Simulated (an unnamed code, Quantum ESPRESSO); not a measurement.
## AlCo (Pm-3m): what goes wrong in a phonon run

Aim: a sound run on AlCo (Pm-3m), then inputs with one fault each.

Program: Quantum ESPRESSO 7.5. Level of theory: DFT PBEsol, scalar-relativistic, plane waves, PseudoDojo stringent norm-conserving pseudopotentials. Results are calculated unless marked as measured.

### Step 1. Starting point

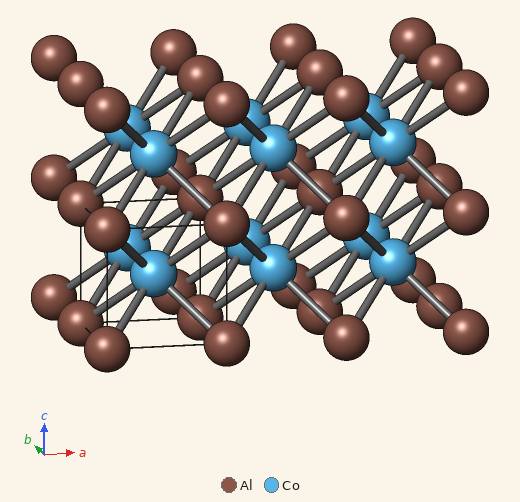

The starting structure, seen slightly off an axis (aluminium brown, cobalt blue). 3×2×2 cells are drawn. Some periodic images of atoms are drawn too.

As a file:

```
CELL_PARAMETERS angstrom
2.82319 0.00000 0.00000
0.00000 2.82319 0.00000
0.00000 0.00000 2.82319
ATOMIC_POSITIONS crystal
Al 0.00000 0.00000 0.00000
Co 0.50000 0.50000 0.50000
```

### Step 2. Self-consistent run for the response

Perturbation theory inherits every error of the wavefunctions, so the threshold is set near the limit of the arithmetic. Occupations are smeared.

File scf.in:

```
&CONTROL
  calculation = 'scf'
  prefix      = 'x'
  outdir      = './tmp'
  pseudo_dir  = './pseudo'
  tprnfor     = .true.
  tstress     = .true.
/
&SYSTEM
  ibrav       = 1
  celldm(1)   = 5.33506298
  nat         = 2
  ntyp        = 2
  ecutwfc     = 104.0
  occupations = 'smearing'
  smearing    = 'mv'
  degauss     = 0.02
/
&ELECTRONS
  conv_thr         = 1.0d-12
  mixing_beta      = 0.7
  electron_maxstep = 100
/
ATOMIC_SPECIES
 Al     26.9815  Al.upf
 Co     58.9332  Co.upf
ATOMIC_POSITIONS crystal
 Al     0.000000000   0.000000000   0.000000000
 Co     0.500000000   0.500000000   0.500000000
K_POINTS automatic
 12 12 12 0 0 0
```

Launch:

```sh
$ OMP_NUM_THREADS=1 mpirun -n 4 pw.x -nk 4 -in scf.in > scf.out
```

What it wrote:

```text
[banners, grids, parts of the stress and lines that vanish by symmetry left out]
Program PWSCF v.7.5
     bravais-lattice index     =            1
     lattice parameter (alat)  =       5.3351  a.u.
[...]
kinetic-energy cutoff     =     104.0000  Ry
     charge density cutoff     =     416.0000  Ry
     scf convergence threshold =      1.0E-12
[...]
Exchange-correlation= PBESOL
                           (   1   4  10   8   0   0   0)
[...]
48 Sym. Ops., with inversion, found
[...]
number of k points=    84  Marzari-Vanderbilt smearing, width (Ry)=  0.0200
[...]
End of self-consistent calculation
[...]
the Fermi energy is    14.9766 ev
!    total energy              =    -312.35402182 Ry
[...]
convergence has been achieved in  14 iterations
[...]
atom    1 type  1   force =     0.00000000    0.00000000    0.00000000
     atom    2 type  2   force =     0.00000000    0.00000000    0.00000000
     Total force =     0.000000     Total SCF correction =     0.000000
[...]
total   stress  (Ry/bohr**3)                   (kbar)     P=        0.08
[...]
XML data file, charge density, pseudopotentials, collected wavefunctions

   JOB DONE.
```

Run time: 14 s. Hardware: 4 MPI ranks of Arm Neoverse V2, shared host; 54 s of CPU time.

This step gave:

```
volume per atom   : 11.25 Å³
pressure          : 0.008 GPa
gap on the k-mesh : 0 eV
```

The cell stands at 0.008 GPa, close enough for phonons.

### Step 3. Zone-centre response

At q = 0 one unit cell holds all displacements; symmetry groups them into irreducible representations that are solved one by one. With smeared occupations no response to a homogeneous field can be asked.

File ph.in:

```
phonons
&INPUTPH
  prefix       = 'x'
  outdir       = './tmp'
  fildyn       = 'g.dyn'
  tr2_ph       = 1.0d-18
  alpha_mix(1) = 0.4
  nmix_ph      = 8
/
0.000000000000 0.000000000000 0.000000000000
```

Launch:

```sh
$ OMP_NUM_THREADS=1 mpirun -n 4 ph.x -nk 4 -in ph.in > ph.out
```

What it wrote:

```text
[banners, grids, parts of the stress and lines that vanish by symmetry left out]
[banner, memory and clock lines left out]
Program PHONON v.7.5

     ./tmp/x.save/

     IMPORTANT: XC functional enforced from input :
     Exchange-correlation= PBESOL
                           (   1   4  10   8   0   0   0)
     Any further DFT definition will be discarded
     Please, verify this is what you really want

     G-vector sticks info

     Reading collected, re-writing distributed wavefunctions in ./tmp/

     Number and degeneracy of irreps per q-point
       N         xq(1)         xq(2)         xq(3)   N irreps
       1   0.000000000   0.000000000   0.000000000       2
        3   3

     Calculation of q =    0.0000000   0.0000000   0.0000000

     phonons

     bravais-lattice index     =            1
     lattice parameter (alat)  =       5.3351  a.u.
     unit-cell volume          =     151.8513 (a.u.)^3
     number of atoms/cell      =            2
     number of atomic types    =            2
     kinetic-energy cut-off    =     104.0000  Ry
     charge density cut-off    =     416.0000  Ry
     convergence threshold     =      1.0E-18
     beta                      =       0.4000
     number of iterations used =            8
     Exchange-correlation= PBESOL
                           (   1   4  10   8   0   0   0)

     celldm(1)=    5.33506  celldm(2)=    0.00000  celldm(3)=    0.00000
     celldm(4)=    0.00000  celldm(5)=    0.00000  celldm(6)=    0.00000

     crystal axes: (cart. coord. in units of alat)
               a(1) = (  1.0000  0.0000  0.0000 )
               a(2) = (  0.0000  1.0000  0.0000 )
               a(3) = (  0.0000  0.0000  1.0000 )

     reciprocal axes: (cart. coord. in units 2 pi/alat)
               b(1) = (  1.0000  0.0000  0.0000 )
               b(2) = (  0.0000  1.0000  0.0000 )
               b(3) = (  0.0000  0.0000  1.0000 )

     Atoms inside the unit cell:

     Cartesian axes

     site n.  atom      mass           positions (alat units)
        1  Al     26.9815   tau(    1) = (    0.00000    0.00000    0.00000  )
        2  Co     58.9332   tau(    2) = (    0.50000    0.50000    0.50000  )

     Computing dynamical matrix for
                    q = (   0.0000000   0.0000000   0.0000000 )

     49 Sym.Ops. (with q -> -q+G )

     G cutoff =  299.9250  (  21823 G-vectors)     FFT grid: ( 36, 36, 36)

     number of k points=    84  Marzari-Vanderbilt smearing, width (Ry)=  0.0200
                       cart. coord. in units 2pi/alat
        k(    1) = (   0.0000000   0.0000000   0.0000000), wk =   0.0011574
        k(    2) = (   0.0000000   0.0000000   0.0833333), wk =   0.0069444
        k(    3) = (   0.0000000   0.0000000   0.1666667), wk =   0.0069444
        [... further k-points left out ...]

     PseudoPot. # 1 for Al read from file:
     ./pseudo/Al.upf
     Pseudo is Norm-conserving + core correction, Zval =  3.0
     Using radial grid of 1876 points,  6 beta functions with:
                l(1) =   0
                l(2) =   0
                l(3) =   1
                l(4) =   1
                l(5) =   2
                l(6) =   2

     PseudoPot. # 2 for Co read from file:
     ./pseudo/Co.upf
     Pseudo is Norm-conserving + core correction, Zval = 17.0
     Using radial grid of 1388 points,  6 beta functions with:
                l(1) =   0
                l(2) =   0
                l(3) =   1
                l(4) =   1
                l(5) =   2
                l(6) =   2

     Mode symmetry, O_h (m-3m)  point group:

     Atomic displacements:
     There are    2 irreducible representations

     Representation     1      3 modes -  To be done

     Representation     2      3 modes -  To be done

     Alpha used in Ewald sum =   2.8000

     Representation #   1 modes #   1   2   3

     Self-consistent Calculation
      iter #   1   av.it.:  12.0
      thresh= 1.000E-02 alpha_mix =  0.400 |ddv_scf|^2 =  1.831E-05
      iter #   2   av.it.:  15.3
      thresh= 4.279E-04 alpha_mix =  0.400 |ddv_scf|^2 =  1.353E-06
      iter #   3   av.it.:  15.9
      thresh= 1.163E-04 alpha_mix =  0.400 |ddv_scf|^2 =  3.146E-08
      iter #   4   av.it.:  16.3
      thresh= 1.774E-05 alpha_mix =  0.400 |ddv_scf|^2 =  1.879E-10
      iter #   5   av.it.:  16.8
      thresh= 1.371E-06 alpha_mix =  0.400 |ddv_scf|^2 =  2.319E-11
      iter #   6   av.it.:  16.8
      thresh= 4.815E-07 alpha_mix =  0.400 |ddv_scf|^2 =  1.485E-12
      iter #   7   av.it.:  17.0
      thresh= 1.219E-07 alpha_mix =  0.400 |ddv_scf|^2 =  3.838E-15
      iter #   8   av.it.:  15.4
      thresh= 6.195E-09 alpha_mix =  0.400 |ddv_scf|^2 =  5.840E-16
      iter #   9   av.it.:  15.6
      thresh= 2.417E-09 alpha_mix =  0.400 |ddv_scf|^2 =  6.652E-19

     End of self-consistent calculation

     Convergence has been achieved

     Representation #   2 modes #   4   5   6

     Self-consistent Calculation
      iter #   1   av.it.:   6.2
      thresh= 1.000E-02 alpha_mix =  0.400 |ddv_scf|^2 =  9.387E-09
      iter #   2   av.it.:  15.3
      thresh= 9.689E-06 alpha_mix =  0.400 |ddv_scf|^2 =  1.371E-09
      iter #   3   av.it.:  15.6
      thresh= 3.702E-06 alpha_mix =  0.400 |ddv_scf|^2 =  1.353E-10
      iter #   4   av.it.:  15.2
      thresh= 1.163E-06 alpha_mix =  0.400 |ddv_scf|^2 =  4.002E-13
      iter #   5   av.it.:  16.7
      thresh= 6.326E-08 alpha_mix =  0.400 |ddv_scf|^2 =  6.134E-14
      iter #   6   av.it.:  16.6
      thresh= 2.477E-08 alpha_mix =  0.400 |ddv_scf|^2 =  2.155E-15
      iter #   7   av.it.:  16.6
      thresh= 4.642E-09 alpha_mix =  0.400 |ddv_scf|^2 =  4.355E-17
      iter #   8   av.it.:  16.3
      thresh= 6.599E-10 alpha_mix =  0.400 |ddv_scf|^2 =  2.288E-18
      iter #   9   av.it.:  16.3
      thresh= 1.513E-10 alpha_mix =  0.400 |ddv_scf|^2 =  8.753E-21

     End of self-consistent calculation

     Convergence has been achieved

     Number of q in the star =    1
     List of q in the star:
          1   0.000000000   0.000000000   0.000000000

     Diagonalizing the dynamical matrix

     q = (    0.000000000   0.000000000   0.000000000 )

 **************************************************************************
     freq (    1) =      -0.807494 [THz] =     -26.935117 [cm-1]
     freq (    2) =      -0.807494 [THz] =     -26.935117 [cm-1]
     freq (    3) =      -0.807494 [THz] =     -26.935117 [cm-1]
     freq (    4) =      10.210171 [THz] =     340.574635 [cm-1]
     freq (    5) =      10.210171 [THz] =     340.574635 [cm-1]
     freq (    6) =      10.210171 [THz] =     340.574635 [cm-1]
 **************************************************************************

     Mode symmetry, O_h (m-3m)  point group:

     freq (   1-   3) =        -26.9  [cm-1]   --> T_1u G_15  G_4- I
     freq (   4-   6) =        340.6  [cm-1]   --> T_1u G_15  G_4- I
```

The job ended after 2.8 min (4 MPI ranks; 11 min of CPU time).

This step gave:

```
largest acoustic frequency at the zone centre before the sum rule : -26.94 cm⁻¹
highest optical zone-centre mode (no LO-TO term)                  : 340.6 cm⁻¹
lowest optical zone-centre mode                                   : 340.6 cm⁻¹
```

The acoustic modes at Γ come out as far as 26.9 cm⁻¹ from zero, where they should vanish, a sizeable error of basis and grid or of the response kernel of this functional.

### Step 4. Self-consistent run for the response: a smearing far too narrow for the mesh

A fault is put into the input on purpose.

scf.in, as its differences from that of step 2:

```diff
@@ -16,8 +16,8 @@
   smearing    = 'mv'
-  degauss     = 0.02
+  degauss     = 5.0d-04
 /
 &ELECTRONS
-  conv_thr         = 1.0d-12
+  conv_thr         = 1.0d-10
   mixing_beta      = 0.7
-  electron_maxstep = 100
+  electron_maxstep = 60
 /
```

Launch:

```sh
$ OMP_NUM_THREADS=1 mpirun -n 4 pw.x -nk 4 -in scf.in > scf.out
```

What it wrote:

```text
[banners, grids, parts of the stress and lines that vanish by symmetry left out]
[banner, memory and clock lines left out]
Program PWSCF v.7.5

[...]
kinetic-energy cutoff     =     104.0000  Ry
     charge density cutoff     =     416.0000  Ry
     scf convergence threshold =      1.0E-10
[...]
Exchange-correlation= PBESOL
                           (   1   4  10   8   0   0   0)
[...]
48 Sym. Ops., with inversion, found
[...]
number of k points=    84  Marzari-Vanderbilt smearing, width (Ry)=  0.0005
[...]
End of self-consistent calculation
[...]
the Fermi energy is    15.0345 ev
[...]
!    total energy              =    -312.35370572 Ry
[...]
convergence has been achieved in  12 iterations
[...]
atom    1 type  1   force =     0.00000000    0.00000000    0.00000000
     atom    2 type  2   force =     0.00000000    0.00000000    0.00000000
     Total force =     0.000000     Total SCF correction =     0.000000
[...]
total   stress  (Ry/bohr**3)                   (kbar)     P=       -0.10
[...]
XML data file, charge density, pseudopotentials, collected wavefunctions
```

It took 12 s on 4 MPI ranks.

The run ended normally, but on settings that are not sound.

The fault: a smearing far too narrow for the mesh; the pressure is -0.01 GPa against 0.008 GPa in the sound run.

With so few points the Fermi surface is sampled by chance; width and mesh have to be chosen together.

### Step 5. Linear response at Γ: a smearing far too narrow for the mesh

The response is run on the faulty ground state of the step before.

It starts from a fresh copy of the ground state of step 4.

File ph.in:

```
phonons
&INPUTPH
  prefix       = 'x'
  outdir       = './tmp'
  fildyn       = 'b.dyn'
  tr2_ph       = 1.0d-18
  alpha_mix(1) = 0.4
  nmix_ph      = 8
  niter_ph     = 50
/
0.000000000000 0.000000000000 0.000000000000
```

Launch:

```sh
$ OMP_NUM_THREADS=1 mpirun -n 4 ph.x -nk 4 -in ph.in > ph.out
```

What it wrote:

```text
[banners, grids, parts of the stress and lines that vanish by symmetry left out]
[banner, memory and clock lines left out]
Program PHONON v.7.5

     ./tmp/x.save/

     IMPORTANT: XC functional enforced from input :
     Exchange-correlation= PBESOL
                           (   1   4  10   8   0   0   0)
     Any further DFT definition will be discarded
     Please, verify this is what you really want

     G-vector sticks info

     Reading collected, re-writing distributed wavefunctions in ./tmp/

     Number and degeneracy of irreps per q-point
       N         xq(1)         xq(2)         xq(3)   N irreps
       1   0.000000000   0.000000000   0.000000000       2
        3   3

     Calculation of q =    0.0000000   0.0000000   0.0000000

     phonons

     bravais-lattice index     =            1
     lattice parameter (alat)  =       5.3351  a.u.
     unit-cell volume          =     151.8513 (a.u.)^3
     number of atoms/cell      =            2
     number of atomic types    =            2
     kinetic-energy cut-off    =     104.0000  Ry
     charge density cut-off    =     416.0000  Ry
     convergence threshold     =      1.0E-18
     beta                      =       0.4000
     number of iterations used =            8
     Exchange-correlation= PBESOL
                           (   1   4  10   8   0   0   0)

     celldm(1)=    5.33506  celldm(2)=    0.00000  celldm(3)=    0.00000
     celldm(4)=    0.00000  celldm(5)=    0.00000  celldm(6)=    0.00000

     crystal axes: (cart. coord. in units of alat)
               a(1) = (  1.0000  0.0000  0.0000 )
               a(2) = (  0.0000  1.0000  0.0000 )
               a(3) = (  0.0000  0.0000  1.0000 )

     reciprocal axes: (cart. coord. in units 2 pi/alat)
               b(1) = (  1.0000  0.0000  0.0000 )
               b(2) = (  0.0000  1.0000  0.0000 )
               b(3) = (  0.0000  0.0000  1.0000 )

     Atoms inside the unit cell:

     Cartesian axes

     site n.  atom      mass           positions (alat units)
        1  Al     26.9815   tau(    1) = (    0.00000    0.00000    0.00000  )
        2  Co     58.9332   tau(    2) = (    0.50000    0.50000    0.50000  )

     Computing dynamical matrix for
                    q = (   0.0000000   0.0000000   0.0000000 )

     49 Sym.Ops. (with q -> -q+G )

     G cutoff =  299.9250  (  21823 G-vectors)     FFT grid: ( 36, 36, 36)

     number of k points=    84  Marzari-Vanderbilt smearing, width (Ry)=  0.0005
                       cart. coord. in units 2pi/alat
        k(    1) = (   0.0000000   0.0000000   0.0000000), wk =   0.0011574
        k(    2) = (   0.0000000   0.0000000   0.0833333), wk =   0.0069444
        k(    3) = (   0.0000000   0.0000000   0.1666667), wk =   0.0069444
        [... further k-points left out ...]

     PseudoPot. # 1 for Al read from file:
     ./pseudo/Al.upf
     Pseudo is Norm-conserving + core correction, Zval =  3.0
     Using radial grid of 1876 points,  6 beta functions with:
                l(1) =   0
                l(2) =   0
                l(3) =   1
                l(4) =   1
                l(5) =   2
                l(6) =   2

     PseudoPot. # 2 for Co read from file:
     ./pseudo/Co.upf
     Pseudo is Norm-conserving + core correction, Zval = 17.0
     Using radial grid of 1388 points,  6 beta functions with:
                l(1) =   0
                l(2) =   0
                l(3) =   1
                l(4) =   1
                l(5) =   2
                l(6) =   2

     Mode symmetry, O_h (m-3m)  point group:

     Atomic displacements:
     There are    2 irreducible representations

     Representation     1      3 modes -  To be done

     Representation     2      3 modes -  To be done

     Alpha used in Ewald sum =   2.8000

     Representation #   1 modes #   1   2   3

     Self-consistent Calculation
      iter #   1   av.it.:  12.9
      thresh= 1.000E-02 alpha_mix =  0.400 |ddv_scf|^2 =  1.830E-05
      iter #   2   av.it.:  16.2
      thresh= 4.277E-04 alpha_mix =  0.400 |ddv_scf|^2 =  1.354E-06
      iter #   3   av.it.:  16.7
      thresh= 1.164E-04 alpha_mix =  0.400 |ddv_scf|^2 =  3.139E-08
      iter #   4   av.it.:  17.1
      thresh= 1.772E-05 alpha_mix =  0.400 |ddv_scf|^2 =  1.869E-10
      iter #   5   av.it.:  17.7
      thresh= 1.367E-06 alpha_mix =  0.400 |ddv_scf|^2 =  2.320E-11
      iter #   6   av.it.:  17.6
      thresh= 4.816E-07 alpha_mix =  0.400 |ddv_scf|^2 =  1.476E-12
      iter #   7   av.it.:  17.8
      thresh= 1.215E-07 alpha_mix =  0.400 |ddv_scf|^2 =  3.818E-15
      iter #   8   av.it.:  16.1
      thresh= 6.179E-09 alpha_mix =  0.400 |ddv_scf|^2 =  5.845E-16
      iter #   9   av.it.:  16.5
      thresh= 2.418E-09 alpha_mix =  0.400 |ddv_scf|^2 =  6.637E-19

     End of self-consistent calculation

     Convergence has been achieved

     Representation #   2 modes #   4   5   6

     Self-consistent Calculation
      iter #   1   av.it.:   6.7
      thresh= 1.000E-02 alpha_mix =  0.400 |ddv_scf|^2 =  9.357E-09
      iter #   2   av.it.:  16.0
      thresh= 9.673E-06 alpha_mix =  0.400 |ddv_scf|^2 =  1.373E-09
      iter #   3   av.it.:  16.4
      thresh= 3.705E-06 alpha_mix =  0.400 |ddv_scf|^2 =  1.345E-10
      iter #   4   av.it.:  16.1
      thresh= 1.160E-06 alpha_mix =  0.400 |ddv_scf|^2 =  4.192E-13
      iter #   5   av.it.:  17.2
      thresh= 6.475E-08 alpha_mix =  0.400 |ddv_scf|^2 =  6.688E-14
      iter #   6   av.it.:  17.5
      thresh= 2.586E-08 alpha_mix =  0.400 |ddv_scf|^2 =  2.836E-15
      iter #   7   av.it.:  17.4
      thresh= 5.326E-09 alpha_mix =  0.400 |ddv_scf|^2 =  4.666E-17
      iter #   8   av.it.:  17.0
      thresh= 6.831E-10 alpha_mix =  0.400 |ddv_scf|^2 =  2.913E-18
      iter #   9   av.it.:  17.3
      thresh= 1.707E-10 alpha_mix =  0.400 |ddv_scf|^2 =  8.716E-21

     End of self-consistent calculation

     Convergence has been achieved

     Number of q in the star =    1
     List of q in the star:
          1   0.000000000   0.000000000   0.000000000

     Diagonalizing the dynamical matrix

     q = (    0.000000000   0.000000000   0.000000000 )

 **************************************************************************
     freq (    1) =      -0.780309 [THz] =     -26.028301 [cm-1]
     freq (    2) =      -0.780309 [THz] =     -26.028301 [cm-1]
     freq (    3) =      -0.780309 [THz] =     -26.028301 [cm-1]
     freq (    4) =      10.210755 [THz] =     340.594122 [cm-1]
     freq (    5) =      10.210755 [THz] =     340.594122 [cm-1]
     freq (    6) =      10.210755 [THz] =     340.594122 [cm-1]
 **************************************************************************

     Mode symmetry, O_h (m-3m)  point group:

     freq (   1-   3) =        -26.0  [cm-1]   --> T_1u G_15  G_4- I
     freq (   4-   6) =        340.6  [cm-1]   --> T_1u G_15  G_4- I
```

Wall time 2.8 min (4 MPI ranks); 11 min of CPU time.

The run ended normally, but on settings that are not sound.

The fault: a smearing far too narrow for the mesh; here no optical mode moves by more than 0.1 cm⁻¹.

### Step 6. Outcome

- A smearing far too narrow for the mesh (pw.x): ran to the end; the pressure is -0.01 GPa against 0.008 GPa in the sound run
- A smearing far too narrow for the mesh (ph.x): ran to the end; here no optical mode moves by more than 0.1 cm⁻¹

What this shows: For this crystal a smearing far too narrow for the mesh did no harm to the frequencies.

[Host names and launcher messages were left out of these logs when they were recorded.]

[Logs are printed without paths, hosts, clocks, repeated set-up lines and the standing remarks that a program may print on its own settings, such as how far it seeks lower states.]

[Hosts, paths, dates, database ids (printed as entryN), source tags and the programs' standing remarks are cut or masked in the printed files.]
